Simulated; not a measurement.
# Cu2O (Cuprite): G0W0 under other settings

A base run on Cu2O (Cuprite), then changed inputs.

Method: G0W0 on LDA, plane waves, PAW.

The database entry behind the starting cell differs from later determinations by our own check (0.1 to 0.3 % short, probably kX units), so it need not match the best structure at ambient conditions.

In doubt: one-shot GW on d or f shells is unsure, so the values of those runs are not to be relied on.

## Step 1: The starting structure

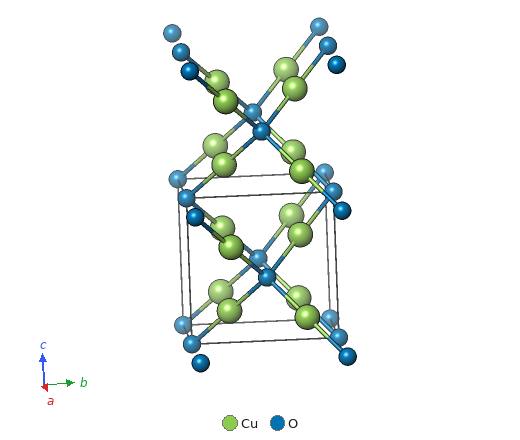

Start, viewed slightly off an axis; copper green, oxygen blue. 2×1×2 cells are drawn. Bonds to atoms that aren't drawn are left out. Some periodic images of atoms are drawn too.

The cell and positions come from the Crystallography Open Database and are kept as given unless a step says otherwise. The default PAW set here is soft_2. Its files were made with PBE.

## Step 2: The base run: 4×4×4 mesh, 100 empty bands, screening to 69 eV

G0W0 replaces the xc potential by the self-energy, built once from these orbitals. Only a window of levels is corrected, while the sums run over the empty bands that the input names.

input.yaml reads:

```yaml
crystal:
  lattice:
    - [4.26, 0.0, 0.0]
    - [0.0, 4.26, 0.0]
    - [0.0, 0.0, 4.26]
  atoms:
    - { symbol: Cu, position: [0.25, 0.25, 0.25] }
    - { symbol: Cu, position: [0.25, 0.75, 0.75] }
    - { symbol: Cu, position: [0.75, 0.75, 0.25] }
    - { symbol: Cu, position: [0.75, 0.25, 0.75] }
    - { symbol: O, position: [0.0, 0.0, 0.0] }
    - { symbol: O, position: [0.5, 0.5, 0.5] }
kpoints:
  mp_grid: { grid: [4, 4, 4] }
hamiltonian:
  xc: lda
scf:
  occupations: { method: fixed }
gw:
  n_empty_bands: 100
  ecut_chi: 69
  qp_bands: [v2, c2]
  qp_kpoints: band_edges
  screening: { model: contour_deformation }
```

Run with:

```console
> dft run input.yaml --threads 3 --pin off --max-ram 92160MiB --backend cuda --events-out ev --progress --plain --runs-dir out --devices 1 --max-vram 13GiB  # rebuilt from the run's record
```

Numbers of over 12 decimals in the logs are rounded to 6 here.

The log of the run:

```text
GPUs: using 1 of 1 available (devices: 1).
Engine: dft, x86_64-unknown-linux-gnu
Pseudopotentials: kind: paw
Pseudopotential: Cu, paw, valence charge 19, recommended cutoff 420 eV (normal), Cu.paw
Pseudopotential: O, paw, valence charge 6, recommended cutoff 420 eV (normal), O.paw
Functional definition: SPW92
  exchange = slater_x
  correlation = pw_c
device memory: the entry about to start is reckoned to put 1.6 GiB on a device that reports 56.7 GiB free (of which the cap on the GPU budget leaves the run 13.0 GiB)
GPU FFT provider: cuFFT
GPU libraries: cuBLAS 13.8.2, cuFFT 12.4.0, cuSOLVER 12.3.4
Crystal: 6 atoms, lattice volume = 77.309 Å³
Basis set: ecut = 420 eV, 1503 PW (Γ)
Bands: 53, of which v1, the nominal top of the filled ones, is band 44 counted from 1 (43 counted from 0)
Symmetry: 48 space group operations
Space group: Pn-3m (ITA 224), of the structure as read, at distance tolerance 4.3e-5 Å
k-points: 10 of 64
Non-local potential: Cu, projectors of the file, l = 0: 3, l = 1: 2, l = 2: 3, l = 3: 1
Non-local potential: O, projectors of the file, l = 0: 2, l = 1: 2, l = 2: 1
PAW form: soft (Blöchl's): semilocal exchange-correlation on the pseudo side does not see the compensation charge
PAW frozen core: Cu, regenerated for the run's functional, and the local potential with it (the file was generated under x = pbe(κ = 0.804, μ = 0.219515), c = pbe(β = 0.066725))
PAW frozen core: O, regenerated for the run's functional, and the local potential with it (the file was generated under x = pbe(κ = 0.804, μ = 0.219515), c = pbe(β = 0.066725))
PAW one-centre angular grid: Cu, 590 points (default); XC on 64 Gauss nodes
PAW one-centre angular grid: O, 110 points (default); XC on 64 Gauss nodes
Initial density: superposition of atomic densities (neutral atoms: chi_scale 0, normalization atom), corrected by the library's trained network
Initial wavefunctions: pseudopotential atomic-orbital guess
GPU buffer pool allocated for 27000 grid points (all kernels)
GPU transforms: local potential and band sums: pruned to the plane-wave sphere, on 30×30×30
Functional: x = slater, c = lda
SCF iter   1: F=—  HF=-27330.521978 eV  |F-HF|=—  |Δ(HF+E_count)|=         —  Δρ=2.32e-2  dr2=2.48e-1  ethr=1.77e-3  ⟨swp⟩=4.8  Hψ=1717  notcnv=0  defer=61
preconditioner: auto → Resta (q_TF=auto, 2.788 Å⁻¹)  ε∞=11.2  [insulator: Δε(μ)=0.528 eV  Ē_g=9.880 eV  n_scr=26 (ndim 8)  ℏωp=31.6 eV  f_vac=0.023  ε∞_Penn≈11.2]
SCF iter   2: F=—  HF=-27330.482904 eV  |F-HF|=—  |Δ(HF+E_count)|=   3.91e-2  Δρ=1.11e-2  dr2=5.59e-2  ethr=2.82e-4  ⟨swp⟩=2.0  Hψ=898  notcnv=0  defer=63
SCF iter   3: F=—  HF=-27330.462565 eV  |F-HF|=—  |Δ(HF+E_count)|=   2.03e-2  Δρ=5.08e-3  dr2=9.51e-3  ethr=6.35e-5  ⟨swp⟩=2.1  Hψ=885  notcnv=0  defer=65
[...]
E_paw        = -6679.450967  (= ΣΔE_a)
  E_vpaw       = -1903.035078  (= ΣTr[D̂ρ^β])
  E_aug_tail   = 0.005858  (compensation charges beyond the density's cutoff)
  E_ewald      = -12250.259150
  E_core_change = 1.992483  (= ΣΔE_core)
  E_smearing   = -0.000000  (= −TS)
  E_closure    = -0.000000  (closes the sum)
  Σ components = -27330.460432   (vs F -27330.460432, Δ=0.00e0)
--- Band table (eV; the first three rows and the last of 10) ---
  k-point 0: bands = [... 40 lower, 8.9894, 10.5412, 10.5412, 10.5412, 11.0787, 11.7399, 11.7399, 18.3858, ... 5 higher]
  k-point 1: bands = [... 40 lower, 8.9992, 9.1719, 10.3877, 10.3877, 11.6062, 12.6618, 13.1196, 17.4903, ... 5 higher]
  k-point 2: bands = [... 40 lower, 9.3586, 9.3586, 10.1325, 10.1325, 12.7987, 12.7987, 14.7433, 14.7433, ... 5 higher]
  k-point 9: bands = [... 40 lower, 9.5258, 9.9741, 9.9741, 9.9741, 12.9559, 12.9559, 12.9559, 15.3829, ... 5 higher]
--- G₀W₀: contour deformation, 8 samples at zero and on the imaginary axis and 2 off it, 64 q-points, 100 empty bands' worth ---
  eigenvalues of the whole cell's RPA ε∞ on this k-mesh (on a slab, of 1 + 4πα/V) = 11.4253, 11.4253, 11.4253; static W/v taken at q = 0 is 0.087525
  bands read: the sum over 144 bands ends inside a degenerate multiplet in 3 slots, whose members it reads at an even weight; the widest, k=0: bands 143 to 145 (counted from 1) at 2/3 each
  gw.qp_kpoints: band_edges: 8 of 10 stored k-points solved, in 1 pass; an edge of the gap read off the rows below is read off those points alone
    valence top: of the k-points left out ik 4 came nearest to being solved in a further pass, in band 43 (counted from 1, as in the quasiparticle table): it holds the edge there only if its correction is more favourable than any solved in that band by at least 0.371 eV; those differ by 0.303 eV
    conduction bottom: of the k-points left out ik 4 came nearest to being solved in a further pass, in band 46 (counted from 1, as in the quasiparticle table): it holds the edge there only if its correction is more favourable than any solved in that band by at least 1.317 eV; those differ by 0.390 eV
    ik  band        ε_KS         Σx   Σc(E_QP)       V_xc       Z   E_QP_lin       E_QP  E_QP is
     0    43     10.5412   -41.0392     6.2219   -34.7248  0.6643    10.4485    10.4488  root
     0    44     10.5412   -41.0392     6.2219   -34.7248  0.6643    10.4485    10.4488  root
     0    45     11.0787   -31.0390    -1.5914   -33.4256  0.6837    11.8937    11.8740  root
     0    46     11.7399    -6.9296    -3.4793   -10.8428  0.7693    12.1796    12.1738  root
     1    43     10.3877   -40.7790     6.2214   -34.4873  0.6611    10.3172    10.3174  root
     1    44     10.3877   -40.7790     6.2214   -34.4873  0.6611    10.3172    10.3174  root
     1    45     11.6062   -28.2349    -2.0701   -31.1167  0.6907    12.4422    12.4179  root
     1    46     12.6618   -10.1361    -3.2312   -13.7890  0.7555    13.0893    13.0835  root
[...]
9    43      9.9741   -41.5416     6.9969   -34.3285  0.6497     9.7556     9.7578  root
     9    44      9.9741   -41.5416     6.9969   -34.3285  0.6497     9.7556     9.7578  root
     9    45     12.9559    -9.2536    -3.6622   -13.5911  0.7487    13.6490    13.6312  root
     9    46     12.9559    -9.2536    -3.6622   -13.5911  0.7487    13.6490    13.6312  root
[key lines of the parts left out:]
SCF converged after 8 iterations
Free energy (F): -27330.460432 eV
Fermi energy:    10.541235 eV
```

The job ended after 15 s (1 × NVIDIA H100 80GB HBM3 (shared by 6 runs) with 3 threads of AMD EPYC 7R13 (Zen 3), shared host; peak memory 1.1 GiB; 11 s of CPU time).

Numbers from this step:

- bands summed: 144
- RPA ε∞ on this mesh (eigenvalues): 11.43, 11.43, 11.43
- plane waves in the screening matrix: 93
- q-points in the mesh: 64
- G0W0 gap on the mesh: 1.425 eV
- k of the valence top: 0, 0, 0
- k of the conduction bottom: 0, 0, 0
- starting gap on the mesh: 0.5375 eV
- Z at the valence top: 0.6643
- Z at the conduction bottom: 0.6837
- least direct G0W0 gap on the computed points: 1.425 eV

The gap on the mesh goes from 0.54 eV to 1.43 eV, a correction of +0.89 eV. Between the two edge states, bare exchange in place of the xc potential would open the gap by 8.70 eV, and correlation takes back 7.81 eV.

## Step 3: Variant: guard bands

Edit input.yaml of step 2 so:

```diff
@@ -19,4 +19,4 @@
 gw:
-  n_empty_bands: 100
-  ecut_chi: 69
+  n_empty_bands: 125
+  ecut_chi: 80
   qp_bands: [v2, c2]
@@ -24 +24,2 @@
   screening: { model: contour_deformation }
+  n_guard_bands: 12
```

The log of the run:

```text
GPUs: using 1 of 1 available (devices: 1).
[...]
GPU FFT provider: cuFFT
GPU libraries: cuBLAS 13.8.2, cuFFT 12.4.0, cuSOLVER 12.3.4
Crystal: 6 atoms, lattice volume = 77.309 Å³
Basis set: ecut = 420 eV, 1503 PW (Γ)
Bands: 53, of which v1, the nominal top of the filled ones, is band 44 counted from 1 (43 counted from 0)
[... 1 set-up line as in the run before ...]
[...]
k-points: 10 of 64
[...]
GPU buffer pool allocated for 27000 grid points (all kernels)
[...]
SCF iter   1: F=—  HF=-27330.521978 eV  |F-HF|=—  |Δ(HF+E_count)|=         —  Δρ=2.32e-2  dr2=2.48e-1  ethr=1.77e-3  ⟨swp⟩=4.8  Hψ=1717  notcnv=0  defer=61
[...]
SCF iter   8: F=-27330.460432 eV  HF=-27330.460432 eV  |F-HF|=3.14e-9  |Δ(HF+E_count)|=   6.67e-8  Δρ=3.90e-6  dr2=1.09e-8  ethr=1.14e-10  ⟨swp⟩=8.2  Hψ=1678  notcnv=0
SCF 1 converged in 8 iterations: F = -27330.460432 eV  dr2 = 1.09e-8
[...]
NSCF: frozen V_eff on 10 k-points
[...]
G₀W₀ screening: q 1/10
[... further progress lines ...]
SCF converged after 8 iterations
Free energy (F): -27330.460432 eV
[...]
Internal energy: -27330.460432 eV  (E = F + TS)
E sigma→0 (E₀):  -27330.460432 eV
Fermi energy:    10.541235 eV
[...]
--- Band table (eV; the first three rows and the last of 10) ---
  k-point 0: bands = [... 40 lower, 8.9894, 10.5412, 10.5412, 10.5412, 11.0787, 11.7399, 11.7399, 18.3858, ... 5 higher]
  k-point 1: bands = [... 40 lower, 8.9992, 9.1719, 10.3877, 10.3877, 11.6062, 12.6618, 13.1196, 17.4903, ... 5 higher]
  k-point 2: bands = [... 40 lower, 9.3586, 9.3586, 10.1325, 10.1325, 12.7987, 12.7987, 14.7433, 14.7433, ... 5 higher]
  k-point 9: bands = [... 40 lower, 9.5258, 9.9741, 9.9741, 9.9741, 12.9559, 12.9559, 12.9559, 15.3829, ... 5 higher]
[...]
0    43     10.5412   -41.0392     6.2801   -34.7248  0.6632    10.5069    10.5070  root
     0    44     10.5412   -41.0392     6.2801   -34.7248  0.6632    10.5069    10.5070  root
     0    45     11.0787   -31.0390    -1.5629   -33.4256  0.6823    11.9240    11.9025  root
     0    46     11.7399    -6.9296    -3.5243   -10.8428  0.7697    12.1332    12.1286  root
     1    43     10.3877   -40.7790     6.2758   -34.4873  0.6601    10.3718    10.3718  root
     1    44     10.3877   -40.7790     6.2758   -34.4873  0.6601    10.3718    10.3718  root
     1    45     11.6062   -28.2349    -2.0502   -31.1167  0.6893    12.4635    12.4378  root
     1    46     12.6618   -10.1361    -3.2591   -13.7890  0.7557    13.0605    13.0556  root
[...]
9    43      9.9741   -41.5416     7.0637   -34.3285  0.6489     9.8235     9.8246  root
     9    44      9.9741   -41.5416     7.0637   -34.3285  0.6489     9.8235     9.8246  root
     9    45     12.9559    -9.2536    -3.7120   -13.5911  0.7485    13.5962    13.5814  root
     9    46     12.9559    -9.2536    -3.7120   -13.5911  0.7485    13.5962    13.5814  root
```

Wall time 10 s (1 × NVIDIA H100 80GB HBM3 (shared by 6 runs) with 3 threads); peak memory 1.1 GiB; 14 s of CPU time.

The G0W0 gap on the mesh is 1.396 eV.

Against the base:

```tsv
setting	base	variant
empty bands	100	125
screening cutoff (eV)	69	80
n guard bands	-	12
```

```tsv
quantity	variant	base
starting gap on the mesh	0.538	0.538
G0W0 gap on the mesh	1.396	1.425
least direct G0W0 gap on the computed points	1.396	1.425
Z at the valence top	0.663	0.664
Z at the conduction bottom	0.682	0.684
```

## Step 4: What came out

```yaml
base: 1.43 eV, 15 s
guard_bands: 1.40 eV, 10 s
```

What this shows: Guard bands: the gap moves by −0.03 eV. The variant differs from the base in empty bands, screening cutoff and n guard bands together, so the change can't be laid to one of them. All runs here use a coarse mesh and modest cutoffs; they test settings and are not final values. The 4×4×4 mesh is coarse for this cell (its supercell is 17 Å along the shortest edge). The RPA ε∞ on it, from the LDA start, is 11.43; such meshes misread the long-range screening, most where the gap is narrow. The runs have no spin polarisation. For a closed low-spin shell that is the natural state; where a d or f shell is open it is a constraint, and the gap is then not the crystal's own.

[Paths, hosts, dates, memory and timing lines, banners, echoed tables and standing remarks are left out of the program output.]

[Logs are printed without paths, hosts, clocks, repeated set-up lines and the standing remarks that a program may print on its own settings, such as how far it seeks lower states.]

[Runs of the session that timed out or met a known fault of the program may be left out.]

[Cells called generated may have been cut or substituted from an entry of the Crystallography Open Database or the Materials Project.]

[Hosts, paths, dates, database ids (printed as entryN), source tags and the programs' standing remarks are cut or masked in the printed files.]
